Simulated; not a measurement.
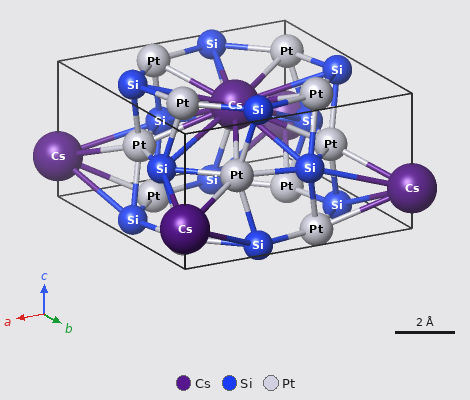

*The structure as given in the input (ball-and-stick view of the cell 2 times as large as that of the calculation, set on its symmetry axes, seen at an oblique angle).*

## Single-point calculation, with input and output: CsPt$_{4}$Si$_{4}$

System: CsPt$_{4}$Si$_{4}$ (I4, 9 atoms in the cell).
Method: DFT, PBEsol, plane waves, PAW, Ueff = 3 eV on Pt d, no spin polarisation.

The structure was made by swapping elements on the sites of another compound; it need not be a known phase. Figures and captions count atoms from 1; the log counts them from 0 in places.

## Input file
```yaml
crystal:
  lattice:
    - [-4.4280600925, 4.4280600925, 2.4298696018]
    - [4.4280600925, -4.4280600925, 2.4298696018]
    - [4.4280600925, 4.4280600925, -2.4298696018]
  atoms:
    - { symbol: Cs, position: [0.70239278, 0.70239278, 0.0] }
    - { symbol: Si, position: [0.61393396, 0.88625549, 0.50069554] }
    - { symbol: Si, position: [0.38555995, 0.11323842, 0.49930446] }
    - { symbol: Si, position: [0.88625549, 0.38555995, 0.27232153] }
    - { symbol: Si, position: [0.11323842, 0.61393396, 0.72767847] }
    - { symbol: Pt, position: [0.82690864, 0.67540665, 0.5030051] }
    - { symbol: Pt, position: [0.17240155, 0.32390354, 0.4969949] }
    - { symbol: Pt, position: [0.67540665, 0.17240155, 0.84849801] }
    - { symbol: Pt, position: [0.32390354, 0.82690864, 0.15150199] }
basis:
  ecutwfc: 420
kpoints:
  mp_grid: { grid: [8, 8, 8] }
hamiltonian:
  xc: pbesol
  hubbard: { sites: [{ species: Pt, l: d, u_eff: 3.0 }], double_counting: fll }
scf:
  occupations: { method: gaussian, width: 0.1 }
  convergence: { dr2_threshold: 1.0e-09 }
output:
  forces: true
  eigenvalues: true
  stress: true
```

Run as:
```bash
dft run input.yaml --threads 2 --pin off --max-ram 3584MiB --backend cpu --events-out ev --progress --plain --runs-dir out
```

## The program's output
```
Warning: output.stress: scf.convergence.dr2_threshold = 1e-9 eV is looser than the 9e-10 eV advised for a printed stress (1e-10 eV for each atom of the cell: 9). What an SCF threshold leaves in a stress goes as its square root, and in the free energy as the threshold itself, and one threshold admits the most on a small cell: of the crystals measured, under no hybrid functional and no lock of the moments, on runs that ended without the residual-converged pass, on stresses that held no estimate of that error, the worst erred by over 100 MPa in a component at 1e-7 eV an atom and by under 5 at 1e-10. Set scf.convergence.dr2_threshold to 9e-10 eV or tighter. The threshold is an SCF's pass mark: one that does not reach it within its budget of iterations ends unconverged, or closes short of it on a stop that the run arms, and scf.convergence.dr2_threshold's page says what that costs each kind of run
Cs: projections on atomic orbitals take those of the free atom [Kr 4d10] 5s2 5p6 6s1, of charge +0.00 (hamiltonian.pseudopotentials.projection_atoms); the dataset's partial waves leave at most 8.5e-6 of an orbital's norm unspanned inside its sphere
Si: projections on atomic orbitals take those of the free atom [Ne] 3s2 3p2, of charge +0.00 (hamiltonian.pseudopotentials.projection_atoms); the dataset's partial waves leave at most 6.1e-8 of an orbital's norm unspanned inside its sphere
Pt: projections on atomic orbitals take those of the free atom [Kr 4d10 4f14] 5s2 5p6 5d9 6s1, of charge +0.00 (hamiltonian.pseudopotentials.projection_atoms); the dataset's partial waves leave at most 9.1e-5 of an orbital's norm unspanned inside its sphere
Engine: dft, x86_64-unknown-linux-gnu
Pseudopotentials: kind: paw
Pseudopotential: Cs, paw, valence charge 9, recommended cutoff 420 eV (normal), Cs.paw
Pseudopotential: Si, paw, valence charge 4, recommended cutoff 420 eV (normal), Si.paw
Pseudopotential: Pt, paw, valence charge 18, recommended cutoff 420 eV (normal), Pt.paw
Functional definition: PBEsol
  exchange = pbesol_x
  correlation = pbesol_c
Crystal: 9 atoms, lattice volume = 190.577 Å³
Basis set: ecut = 420 eV, 3693 PW (Γ), exchange–correlation on 90×90×90 points (8 copies of the dense FFT grid, shifted against one another)
Bands: 59, of which v1, the nominal top of the filled ones, is band 49 counted from 1 (48 counted from 0)
Symmetry: 4 space group operations
Space group: I4 (ITA 79), of the structure as read, at distance tolerance 5.8e-5 Å
k-points: 78 of 512 (time reversal used)
Non-local potential: Cs, projectors of the file, l = 0: 3, l = 1: 2, l = 2: 2, l = 3: 2
Non-local potential: Si, projectors of the file, l = 0: 2, l = 1: 2, l = 2: 2
Non-local potential: Pt, projectors of the file, l = 0: 3, l = 1: 2, l = 2: 2, l = 3: 1
PAW form: soft (Blöchl's): semilocal exchange-correlation on the pseudo side does not see the compensation charge
PAW frozen core: Cs, regenerated for the run's functional, and the local potential with it (the file was generated under x = pbe(κ = 0.804, μ = 0.2195149727645171), c = pbe(β = 0.06672455060314922))
PAW frozen core: Si, regenerated for the run's functional, and the local potential with it (the file was generated under x = pbe(κ = 0.804, μ = 0.2195149727645171), c = pbe(β = 0.06672455060314922))
PAW frozen core: Pt, regenerated for the run's functional, and the local potential with it (the file was generated under x = pbe(κ = 0.804, μ = 0.2195149727645171), c = pbe(β = 0.06672455060314922))
PAW one-centre angular grid: Cs, 194 points (default); XC on 64 Gauss nodes
PAW one-centre angular grid: Si, 110 points (default); XC on 64 Gauss nodes
PAW one-centre angular grid: Pt, 590 points (default); XC on 64 Gauss nodes
Initial density: superposition of atomic densities (chi_scale 0.1, normalization cell, long waves of neutral atoms under a Hubbard term (reshape's long-wave potential 0.00 eV rms, cloud 3.80 Å wide))
Initial wavefunctions: pseudopotential atomic-orbital guess
Functional: x = pbesol(κ = 0.804, μ = 0.12345679012345678), c = pbesol(β = 0.046)
SCF iter   1: F=—  HF=-57611.067653 eV  |F-HF|=—  |Δ(HF+E_count)|=         —  Δρ=8.17e-2  dr2=1.78e1  ethr=3.10e-3  ⟨swp⟩=7.4  Hψ=18105  notcnv=0
preconditioner: auto → LDOS  [metal: Δε(μ)=0.004 eV  Ē_g=7.335 eV  σ=0.100 eV  W_gap=0.02  n_scr=44 (ndim 8)  ℏωp=21.3 eV  f_vac=0.028  D(μ)=1.72/eV (n_scr^D=4)  β→1.0]
SCF iter   2: F=—  HF=-57612.034096 eV  |F-HF|=—  |Δ(HF+E_count)|=   9.66e-1  Δρ=9.02e-2  dr2=2.27e1  ethr=3.10e-3  ⟨swp⟩=4.0  Hψ=12362  notcnv=0  defer=301
SCF iter   3: F=—  HF=-57606.950651 eV  |F-HF|=—  |Δ(HF+E_count)|=    5.08e0  Δρ=1.27e-2  dr2=4.46e-1  ethr=3.10e-3  ⟨swp⟩=3.0  Hψ=9839  notcnv=0  defer=269
SCF iter   4: F=—  HF=-57606.862364 eV  |F-HF|=—  |Δ(HF+E_count)|=   8.83e-2  Δρ=1.98e-3  dr2=1.60e-2  ethr=4.60e-4  ⟨swp⟩=2.0  Hψ=7802  notcnv=0  defer=285
SCF iter   5: F=—  HF=-57606.858559 eV  |F-HF|=—  |Δ(HF+E_count)|=   3.80e-3  Δρ=5.62e-4  dr2=1.33e-3  ethr=1.65e-5  ⟨swp⟩=2.0  Hψ=6743  notcnv=0  defer=285
SCF iter   6: F=—  HF=-57606.858329 eV  |F-HF|=—  |Δ(HF+E_count)|=   2.30e-4  Δρ=1.09e-4  dr2=2.05e-5  ethr=1.37e-6  ⟨swp⟩=2.0  Hψ=6374  notcnv=0  defer=285
SCF iter   7: F=—  HF=-57606.858330 eV  |F-HF|=—  |Δ(HF+E_count)|=   4.50e-7  Δρ=1.57e-5  dr2=2.92e-7  ethr=2.11e-8  ⟨swp⟩=2.0  Hψ=6880  notcnv=0  defer=285
SCF iter   8: F=—  HF=-57606.858200 eV  |F-HF|=—  |Δ(HF+E_count)|=   1.30e-4  Δρ=3.48e-6  dr2=4.15e-8  ethr=3.01e-10  ⟨swp⟩=2.0  Hψ=6903  notcnv=0  defer=285
SCF iter   9: F=-57606.858200 eV  HF=-57606.858200 eV  |F-HF|=7.28e-12  |Δ(HF+E_count)|=   4.94e-9  Δρ=3.30e-7  dr2=1.96e-10  ethr=1.03e-12  ⟨swp⟩=11.6  Hψ=23373  notcnv=0
SCF 1 converged in 9 iterations: F = -57606.858200 eV  dr2 = 1.96e-10
  greatest PAW one-centre occupation: 1.000 electrons in one spin orbital (limit 2), on the Pt atom at site 8 (counted from 0), in its partial waves of l = 0
SCF converged after 9 iterations
Free energy (F): -57606.858200 eV
Harris-Foulkes:  -57606.858200 eV  (|F-HF|=7.28e-12)
Internal energy: -57606.850018 eV  (E = F + TS)
E sigma→0 (E₀):  -57606.854109 eV
Entropy (-TS):   -0.008182 eV (-0.909 meV/atom)
Fermi energy:    11.501521 eV
--- Per-component energies (eV) ---
  E_band       = -1284.548849
  E_kinetic    = 2854.711399
  E_local      = -11028.190514  (includes V_loc(G=0)·N_el)
  E_nonlocal   = 939.871670
  E_hartree    = 4356.793844
  E_xc         = -1430.593486
  E_vxc        = -1520.456382  (∫ρ·V_xc dr)
  E_hubbard    = 4.576777  (on-site DFT+U / exact-exchange correction)
  E_vhub       = -45.716646  (the Hubbard potential's part of the band-sum identity)
  E_paw        = -44244.823129  (= ΣΔE_a)
  E_vpaw       = -1198.356780  (= ΣTr[D̂ρ^β])
  E_aug_tail   = 0.000752  (compensation charges beyond the density's cutoff)
  E_ewald      = -9060.615658
  E_core_change = 1.418327  (= ΣΔE_core)
  E_smearing   = -0.008182  (= −TS)
  E_closure    = -0.000000  (closes the sum)
  Σ components = -57606.858200   (vs F -57606.858200, Δ=0.00e0)
--- Forces (eV/Å), atoms counted from 1 ---
  atom   1  Cs    -0.00000000     0.00000000    -0.00568467
  atom   2  Si    -0.09896115     0.20396149     0.00151002
  atom   3  Si     0.09896115    -0.20396149     0.00151002
  atom   4  Si    -0.20396149    -0.09896115     0.00151002
  atom   5  Si     0.20396149     0.09896115     0.00151002
  atom   6  Pt    -0.52919643     0.53535986    -0.00008907
  atom   7  Pt     0.52919643    -0.53535986    -0.00008907
  atom   8  Pt    -0.53535986    -0.52919643    -0.00008907
  atom   9  Pt     0.53535986     0.52919643    -0.00008907
  max |Σ_I F_I| component: 8.60e-7 eV/Å
--- Stress (GPa, compression-positive) ---
      -11.943328       0.000000      -0.000000
       -0.000000     -11.943328      -0.000000
       -0.000000      -0.000000     -18.088768
  P = ⅓ Tr σ = -13.9918 GPa (-139.918 kbar)
--- Band table (eV; the first three rows and the last of 78) ---
  k-point 0: bands = ["-86.5117", "-86.5113", "-86.5091", "-86.5091", "-40.8767", "-40.8746", "-40.8510", "-40.8510", "-40.8356", "-40.8356", "-40.7919", "-40.7895", "-40.5251", "-40.5251", "-40.5197", "-40.5177", "-9.9275", "-0.0719", "2.6041", "2.6041", "3.2248", "3.2851", "3.2851", "3.3402", "5.2781", "5.7167", "6.0105", "6.0538", "6.1794", "6.1794", "6.3149", "6.3149", "6.5583", "7.2180", "7.4574", "7.6775", "7.6775", "7.7602", "7.8331", "7.8331", "7.9009", "7.9009", "8.1142", "8.3653", "8.9512", "9.7757", "10.5097", "10.5097", "12.0461", "12.3191", "12.3397", "12.3397", "13.2645", "14.2268", "14.2268", "15.0724", "15.1216", "15.3463", "15.3463"]
  k-point 1: bands = ["-86.5116", "-86.5113", "-86.5091", "-86.5091", "-40.8766", "-40.8746", "-40.8511", "-40.8510", "-40.8356", "-40.8356", "-40.7918", "-40.7896", "-40.5252", "-40.5251", "-40.5196", "-40.5177", "-9.9267", "-0.0429", "2.5362", "2.6241", "3.1746", "3.2207", "3.2743", "3.3599", "5.2733", "5.6855", "5.8592", "6.0456", "6.2116", "6.2954", "6.3562", "6.5533", "6.6013", "7.2266", "7.3874", "7.5550", "7.7013", "7.7243", "7.8231", "7.8525", "7.8609", "8.0243", "8.1332", "8.4070", "9.0968", "9.7891", "10.4366", "10.4877", "11.9093", "12.3102", "12.3317", "12.4502", "13.2862", "13.9932", "14.3838", "14.7675", "15.0217", "15.2327", "15.4352"]
  k-point 2: bands = ["-86.5116", "-86.5113", "-86.5092", "-86.5091", "-40.8763", "-40.8748", "-40.8512", "-40.8510", "-40.8356", "-40.8356", "-40.7915", "-40.7898", "-40.5252", "-40.5251", "-40.5193", "-40.5179", "-9.9248", "0.0321", "2.3868", "2.6802", "3.0524", "3.0995", "3.2572", "3.3352", "5.2622", "5.5042", "6.0363", "6.1542", "6.2645", "6.2726", "6.4732", "6.6859", "6.8981", "7.2604", "7.2627", "7.4122", "7.5414", "7.6198", "7.8044", "7.8696", "7.9258", "8.1579", "8.2557", "8.4992", "9.4669", "9.8517", "10.2967", "10.4303", "11.5907", "12.2156", "12.2676", "12.8369", "13.3763", "13.5876", "14.0128", "14.6595", "14.8279", "15.1744", "15.6180"]
  k-point 77: bands = ["-86.5114", "-86.5114", "-86.5092", "-86.5092", "-40.8751", "-40.8751", "-40.8529", "-40.8499", "-40.8368", "-40.8345", "-40.7907", "-40.7907", "-40.5263", "-40.5239", "-40.5187", "-40.5187", "-9.9172", "0.6698", "1.7146", "1.7146", "2.7182", "3.3948", "3.3948", "3.4240", "4.8833", "5.2151", "6.5412", "6.5412", "6.6206", "6.6684", "6.8283", "6.8283", "6.8370", "7.3608", "7.5213", "7.5213", "7.6807", "7.6807", "7.7750", "7.7800", "8.2972", "8.3968", "8.3968", "8.4889", "8.8740", "9.0316", "11.3293", "11.3293", "11.6537", "11.6537", "12.2334", "12.4674", "13.5709", "13.7026", "13.7026", "13.7499", "13.8966", "14.9613", "15.0782"]
Occupation matrices written to [file]
```

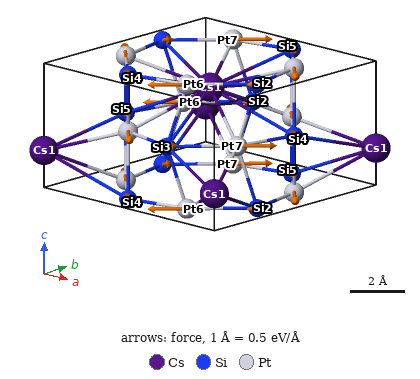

*Forces on the atoms as orange arrows (ball-and-stick view of the cell 2 times as large as that of the calculation, set on its symmetry axes, seen at an oblique angle; atoms are numbered from 1 in the order of the input); the smallest are left out.*

The largest act on all 4 Pt atoms (0.75 eV/Å); all 4 Si atoms (0.23 eV/Å). The geometry is not a stationary point of this energy.

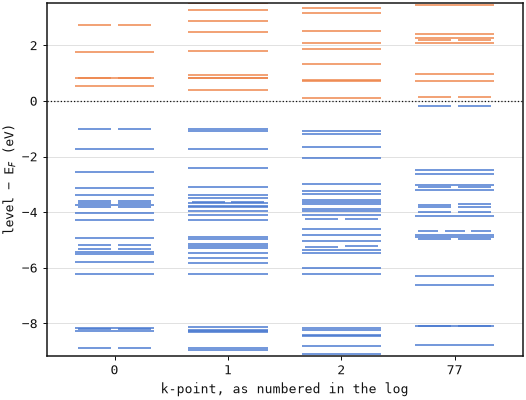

*Kohn–Sham levels near the Fermi level (dotted) at the few k-points that the log prints; levels within 0.02 eV of each other stand side by side.*

The system is metallic on the full mesh.

## Summary

```csv
quantity,value
outcome,converged
space group (tolerance 0.01 Å),I4 (79)
electrons treated,97
free energy,−57606.8582 eV
Fermi energy,11.502 eV
gap on the k-point mesh,none (metallic)
pressure,−13.99 GPa
largest force (length of the vector),0.753 eV/Å
hardware,"2 threads of Intel Xeon (Granite Rapids), 64 GiB of memory available, shared host"
wall time,45 s (CPU time 88 s)
peak memory,1.3 GiB
```

## Remarks

Settings chosen away from the usual ones: hamiltonian.hubbard set to {"sites": [{"species": "Pt", "l": "d", "u_eff": 3.0}], "double_counting": "fll"}; scf.convergence.dr2_threshold set to 1e-09. Warnings of the run: the SCF threshold is looser than advised for the printed stress. Spin–orbit coupling is left out, which matters for Pt. The cell is under a tension of 14.0 GPa at this level, so it is not at its equilibrium volume.
